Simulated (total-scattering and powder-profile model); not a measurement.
# A simulated diffractometer scan of Se

Selenium, trigonal, space group P3₁21 (No. 152), with a = 4.366 Å and c = 4.954 Å. The scan is simulated, not measured: kinematic lines for Mo Kα₁ and Kα₂ radiation, an instrument's peak width, a background and counting noise; each point is the mean of two steps.

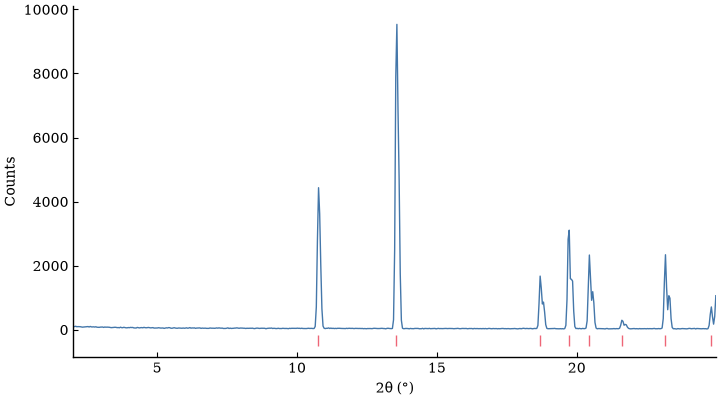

The ticks mark the lines that reach 0.4 % of the strongest; all eight that reach 3 % of the strongest form maxima of their own. The highest peak, at 13.56°, is (101) with d = 3.006 Å. Kα₂ sets a second peak of half the height beside each line, 0.14° higher for (201) at 23.2°, where the two part.
